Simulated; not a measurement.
**SiGe2H+ (triplet): trial inputs and their diagnosis**

4 inputs are run for SiGe2H+ (triplet) as typed; the log has to tell whether the result can be used and what must change.

Computed with an electronic-structure code, Gaussian basis. Level: the settings change from run to run.

27 further runs of the same task are left out: 13 that didn't finish, 14 set aside as unsound or not needed. Runs told in other sessions of the task aren't counted.

## 1. The system

The geometry is a PBE0/def2-TZVP stationary point (not a proven minimum) of the parent state, kept for this charge and spin. No spin-orbit coupling is included. The filled d shell of Ge may be among the frozen orbitals whatever the setting's name suggests.

4 atoms, charge 1, spin multiplicity 3.

Atoms are counted from 1 here; the program's logs count them from 0.

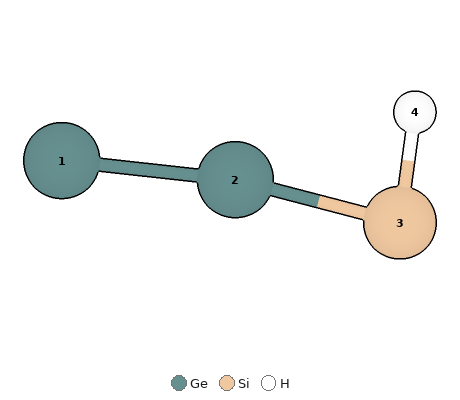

The structure; germanium teal, silicon light orange, hydrogen white; atoms are numbered from 1 in the order of the file.

## 2. Attempt 1

The input, in.yaml:

```yaml
crystal:
  periodic: [false, false, false]
  atoms:
    - {symbol: Ge, position_ang: [-0.000015, -0.338275, 2.950562]}
    - {symbol: Ge, position_ang: [-0.000058, -0.237035, 0.556558]}
    - {symbol: Si, position_ang: [-0.000003, -0.479908, -1.765641]}
    - {symbol: H, position_ang: [0.000075, 1.055218, -1.741479]}
basis:
  gaussian: {orbitals: cc-pVDZ}
total_charge: 1
magnetization: {spin_polarized: false, initial_magnetization: 2}
correlation: {method: sc_nevpt2, electrons: outside_noble_gas, active_space: {window: {electrons: 4, orbitals: 4}, states: [{multiplicity: 3, weights: [1, 1]}], root: 5}}
accuracy: high
scf: {lower_state_search: off}
```

Launch:

```
$ dft run in.yaml --threads 1 --pin off --events-out ev --progress --plain --max-ram 2393MiB
```

The program printed:

```text
Error: the active space averages no state 5, counted from zero
```

It took 0.03 s on 1 thread of Arm Neoverse V1, shared host.

What is wrong: The run was refused. The root asked for lies beyond the states averaged. Cure: average more states or name a lower root.

## 3. Attempt 2

The input, in.yaml:

```yaml
crystal:
  periodic: [false, false, false]
  atoms:
    - {symbol: Ge, position_ang: [-0.000015, -0.338275, 2.950562]}
    - {symbol: Ge, position_ang: [-0.000058, -0.237035, 0.556558]}
    - {symbol: Si, position_ang: [-0.000003, -0.479908, -1.765641]}
    - {symbol: H, position_ang: [0.000075, 1.055218, -1.741479]}
basis:
  gaussian: {orbitals: cc-pVDZ}
total_charge: 1
magnetization: {spin_polarized: false, initial_magnetization: 2}
hamiltonian: {xc: {name: PBE0}}
correlation: {method: qcisd_t, electrons: outside_noble_gas}
```

Launched as before.

The program printed:

```text
Error: YAML parse error: error: line 13 column 23: unknown variant `qcisd_t`, expected one of mp2, rpa, ccsd, ccsd_t, bccd, bccd_t, ccsdt, ccsdt_q, ccsdt_q_b, ccsdtq, fci, sc_nevpt2, fic_nevpt4_sd, fic_mrcisd_q, fic_mrcisd_q_relaxed
  --> <input>:13:23
   |
11 | magnetization: {spin_polarized: false, initial_magnetization: 2}
12 | hamiltonian: {xc: {name: PBE0}}
13 | correlation: {method: qcisd_t, electrons: outside_noble_gas}
   |                       ^ unknown variant `qcisd_t`, expected one of mp2, rpa, ccsd, ccsd_t, bccd, bccd_t, ccsdt, ccsdt_q, ccsdt_q_b, ccsdtq, fci, sc_nevpt2, fic_nevpt4_sd, fic_mrcisd_q, fic_mrcisd_q_relaxed
```

Wall time 0.03 s (1 thread of Arm Neoverse V1, shared host).

Diagnosis: The run was refused. The method's name isn't one that the program knows. Cure: name one from the list in the message.

## 4. Attempt 3

The input, in.yaml:

```yaml
crystal:
  periodic: [false, false, false]
  atoms:
    - {symbol: Ge, position_ang: [-0.000015, -0.338275, 2.950562]}
    - {symbol: Ge, position_ang: [-0.000058, -0.237035, 0.556558]}
    - {symbol: Si, position_ang: [-0.000003, -0.479908, -1.765641]}
    - {symbol: H, position_ang: [0.000075, 1.055218, -1.741479]}
basis:
  gaussian: {orbitals: STO-3G}
total_charge: 1
magnetization: {spin_polarized: false, initial_magnetization: 2}
correlation: {active_space: {ras: {orbitals: [5, 2, 6], electrons: 13, max_holes: 2, max_particles: 2}, fixed_orbitals: true}}
accuracy: high
```

Same command.

The program printed:

```text
Functional definition: HF
  name "HF"
  cite "Fock, Z. Phys. 61, 126 (1930) doi:10.1007/BF01340294"
  parent pbe
  exchange = exact_x
  correlation = 0
648 factors; integrals over basis functions are off by at most 4.9e-9 eV
mean field evaluation 1: about -119440.8551 eV, gradient 8.1e0 eV
mean field evaluation 2: about -119440.9010 eV, gradient 8.1e0 eV
mean field evaluation 4: about -119441.7183 eV, gradient 1.9e0 eV
mean field evaluation 8: about -119441.8632 eV, gradient 3.5e-1 eV
mean field evaluation 16: about -119441.8676 eV, gradient 2.6e-8 eV
mean field evaluation 32: about -119441.8481 eV, gradient 4.2e-1 eV
mean field -119441.86757419 eV, -4389.4076727460 hartree, gradient 2.6e-8 eV, S^2 2.000000; 6 other end points of the search recorded, 0 dependent functions left out
reference -119441.86757419 eV, -4389.4076727460 hartree; 40, 38 occupied and 6, 8 virtual orbitals, 648 factors
Error: 13 electrons in 13 orbitals form no window around the highest filled level of the reference
```

Run time: 2.8 s. Hardware: 1 thread of Arm Neoverse V1, shared host.

**Diagnosis.** The run stopped with an error. The electron count of the restricted space is wrong. Cure: count the correlated electrons again.

## 5. Attempt 4

The input, in.yaml:

```yaml
crystal:
  periodic: [false, false, false]
  atoms:
    - {symbol: Ge, position_ang: [-0.000015, -0.338275, 2.950562]}
    - {symbol: Ge, position_ang: [-0.000058, -0.237035, 0.556558]}
    - {symbol: Si, position_ang: [-0.000003, -0.479908, -1.765641]}
    - {symbol: H, position_ang: [0.000075, 1.055218, -1.741479]}
basis:
  gaussian: {orbitals: cc-pVDZ}
total_charge: 1
magnetization: {spin_polarized: false, initial_magnetization: 2}
correlation: {method: sc_nevpt2, electrons: outside_noble_gas, active_space: {window: {electrons: 4, orbitals: 4}, states: [{multiplicity: 3, irrep: E1u, weights: [1]}]}}
```

Launched as before.

The program printed:

```text
Functional definition: HF
  name "HF"
  cite "Fock, Z. Phys. 61, 126 (1930) doi:10.1007/BF01340294"
  parent pbe
  exchange = exact_x
  correlation = 0
1513 factors; integrals over basis functions are off by at most 1.8e-7 eV
mean field evaluation 1: about -120813.0764 eV, gradient 1.2e1 eV
mean field evaluation 2: about -120813.0821 eV, gradient 1.2e1 eV
mean field evaluation 4: about -120814.5142 eV, gradient 2.3e0 eV
mean field evaluation 8: about -120814.6256 eV, gradient 1.9e-2 eV
mean field evaluation 16: about -120814.6128 eV, gradient 3.6e-1 eV
mean field evaluation 32: about -120814.4738 eV, gradient 2.8e0 eV
mean field evaluation 64: about -120813.5342 eV, gradient 3.2e-2 eV
mean field -120814.62556465 eV, -4439.8555984063 hartree, gradient 2.5e-6 eV, S^2 2.000000; 10 other end points of the search recorded, 0 dependent functions left out
reference -120814.62556465 eV, -4439.8555984063 hartree; 40, 38 occupied and 37, 39 virtual orbitals, 1513 factors
Error: the irrep E1u is not accepted for these orbitals, which take A, or 1 to 1
```

It took 17 s on 1 thread of Arm Neoverse V1, shared host; peak memory 0.27 GiB.

Diagnosis: The run stopped with an error. The symmetry label isn't among those of the (sub)group in which the program labels its orbitals. To mend it, name an irrep that the log lists.

## 6. Summary

```tsv
attempt	level	ended	cause	time
1	NEVPT2(4,4)/cc-pVDZ	refused	the root asked for lies beyond the states averaged	0.03 s
2	'qcisd_t'/cc-pVDZ	refused	the method's name isn't one that the program knows	0.03 s
3	CISD/STO-3G	stopped by an error	the electron count of the restricted space is wrong	2.8 s
4	NEVPT2(4,4)/cc-pVDZ	stopped by an error	the symmetry label isn't among those of the (sub)group in which the program labels its orbitals	17 s
```

2 refused, 2 stopped by an error.
